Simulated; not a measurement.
Single-point calculation of CH$_{3}$BF$_{3}$

- system: CH$_{3}$BF$_{3}$, multiplicity 2
- method: UKS PBE0-D4/def2-TZVPP

The geometry is the product side of a reaction. The reaction was set up to form H1–C3 and to break H1–B2 (atoms counted from 1 in the order of the input); sticks are drawn by distance alone. The geometry comes from this level: PBE0-D4/def2-TZVP.

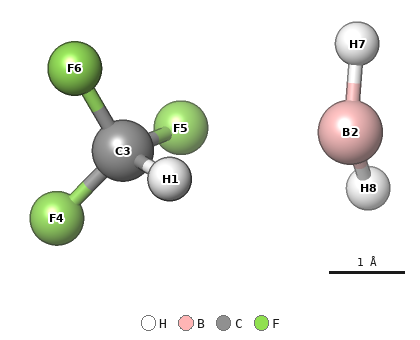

Figure 1. The structure as given in the input (ball-and-stick view, seen at a tilt; atoms are numbered from 1 in the order of the input).

Input file:
```yaml
crystal:
  periodic: [false, false, false]
  atoms:
    - {symbol: H, position_ang: [-0.788339, 0.132910, 1.148864]}
    - {symbol: B, position_ang: [1.688522, -0.852401, 0.096890]}
    - {symbol: C, position_ang: [-1.113435, 0.501804, 0.174090]}
    - {symbol: F, position_ang: [-2.308253, 0.027950, -0.149575]}
    - {symbol: F, position_ang: [-0.238983, 0.095572, -0.772133]}
    - {symbol: F, position_ang: [-1.152944, 1.826516, 0.148822]}
    - {symbol: H, position_ang: [2.343655, 0.119086, -0.109237]}
    - {symbol: H, position_ang: [1.569775, -1.851336, -0.537620]}
basis:
  gaussian: {orbitals: def2-TZVPP}
magnetization: {spin_polarized: true, initial_magnetization: 1}
hamiltonian: {xc: pbe0, dispersion: d4}
output: {orbitals: {seedname: orbitals}}
```

Command:
```bash
dft run in.yaml --threads 8 --pin off --events-out ev --progress --plain --max-ram 19148MiB
```

The program's output:
```
Functional definition: PBE0
  name "PBE0"
  cite "Adamo & Barone, J. Chem. Phys. 110, 6158 (1999) doi:10.1063/1.478522"
  cite "Perdew, Burke & Ernzerhof, Phys. Rev. Lett. 77, 3865 (1996) doi:10.1103/PhysRevLett.77.3865"
  parent pbe
  parameter a = 0.25
  parameter kappa = 0.804
  parameter beta = 0.06672455060314922
  exchange = (1 - a)*pbe_x(kappa = kappa, mu = beta*pi^2/3) + a*exact_x
  correlation = pbe_c(beta = beta)
994 factors; their error is unknown
mean field evaluation 1: about -9902.1509 eV, gradient 2.5e1 eV
mean field evaluation 2: about -9901.6103 eV, gradient 3.0e1 eV
mean field evaluation 4: about -9903.9436 eV, gradient 6.3e-1 eV
mean field evaluation 8: about -9903.9708 eV, gradient 3.1e-1 eV
mean field evaluation 16: about -9903.9710 eV, gradient 3.9e-4 eV
mean field -9903.97104897 eV, -363.9642228968 hartree, gradient 3.8e-5 eV, S^2 0.752119; 0 other end points of the search recorded, 0 dependent functions left out
reference -9903.97107942 eV, -363.9642240158 hartree; 21, 20 occupied and 176, 177 virtual orbitals, 994 factors
Total energy: -9904.05325029 eV, -363.9672437397 hartree
```

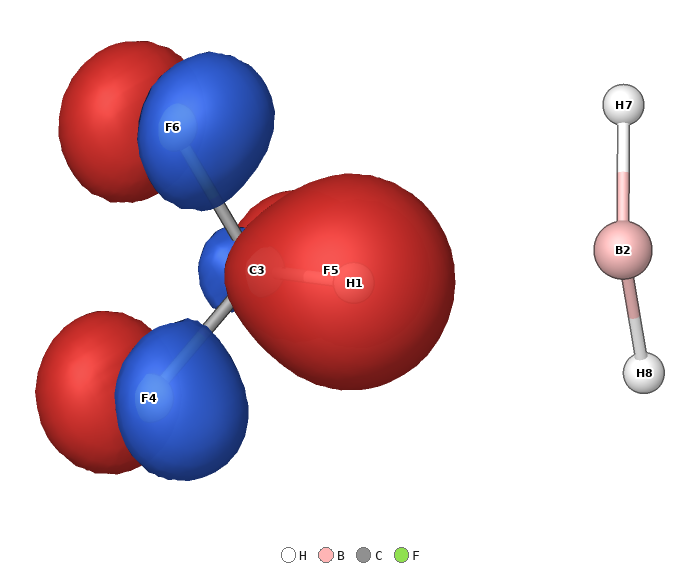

Figure 2. One frontier orbital at ±0.15 Å⁻³ᐟ² (blue and red are the two phases), seen at a tilt. The HOMO−1 (β), at −11.66 eV. By Hirshfeld shares it lies mainly on F6 (20 %), F4 (20 %), C3 (20 %), H1 (20 %) and F5 (15 %).

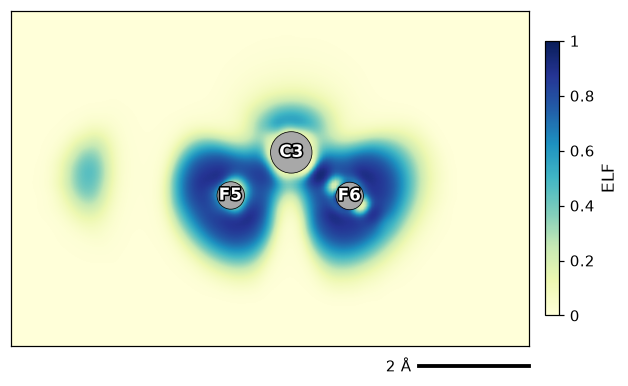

Figure 3. ELF on the plane of atoms F5, C3 and F6. Grey discs, where drawn, cover atomic cores. C–F (1.35 Å): the ELF peaks at about 0.85 between the atoms, which marks a polar covalent bond.

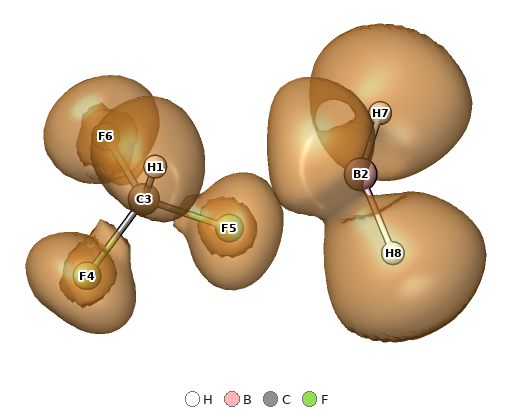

Figure 4. Isosurface of the ELF at 0.75 (orange), seen at a tilt. Core shells and regions of very low density are left out. Along the contacts the grid gives the following. B2···F5 (2.32 Å): the ELF is only about 0.10 between them.

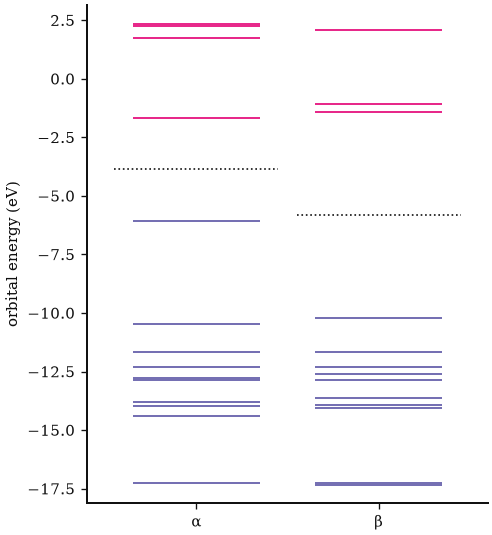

Figure 5. Orbital energies near the frontier for α and β spins; the dotted line parts filled from empty levels, and levels within 0.02 eV of each other stand side by side. α: highest filled −6.07 eV, lowest empty −1.66 eV, 4.41 eV apart; β: highest filled −10.23 eV, lowest empty −1.42 eV, 8.81 eV apart.

Summary:

- outcome: converged
- total energy: −9904.0533 eV
- mean-field energy: −9903.9711 eV
- dispersion energy: −0.0822 eV
- ⟨S²⟩: 0.752
- SCF solution under orbital rotations: stable
- HOMO (either spin): −6.07 eV
- LUMO (either spin): −1.66 eV
- hardware: 8 threads of Arm Neoverse V1, 23 GiB of memory available, shared host
- wall time: 2.1 s (CPU time 15 s)
- peak memory: 0.48 GiB
